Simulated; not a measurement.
# Magnetic order in a calculation of EuPd₂

EuPd₂ in the cubic space group Fd3̄m. Collinear spins, PBEsol+U. Red arrows stand for moments up, blue ones for moments down; the arrows' direction in space is only a way to draw them. Other atoms are drawn small. Thin lines mark a cell that repeats in the calculation.

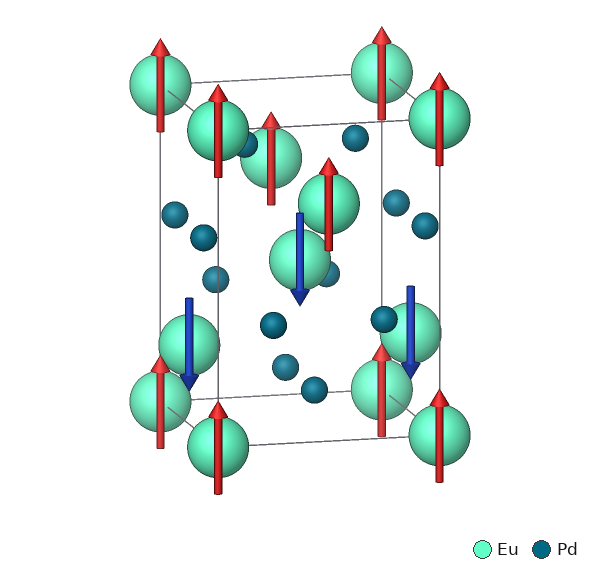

The Eu atoms carry 6.92 μB each, as the program attributes them to the atoms. Counted once each, as many moments point up as down, so the order is antiferromagnetic; the picture shows some atoms more than once. Seen from any one Eu atom, of the 4 Eu at 3.36 Å, 2 are parallel and 2 antiparallel; of the 12 Eu at 5.49 Å, 4 are parallel and 8 antiparallel; of the 12 Eu at 6.44 Å, 6 are parallel and 6 antiparallel. One run doesn't tell whether another order has a lower energy.

Cost of the run (SCF, PBEsol+U, spin-polarised, EuPd2, 12 atoms, k-mesh 8×4×8, cutoff 420 eV): 66 s of wall time on 4 threads of Arm Neoverse V1, shared host.
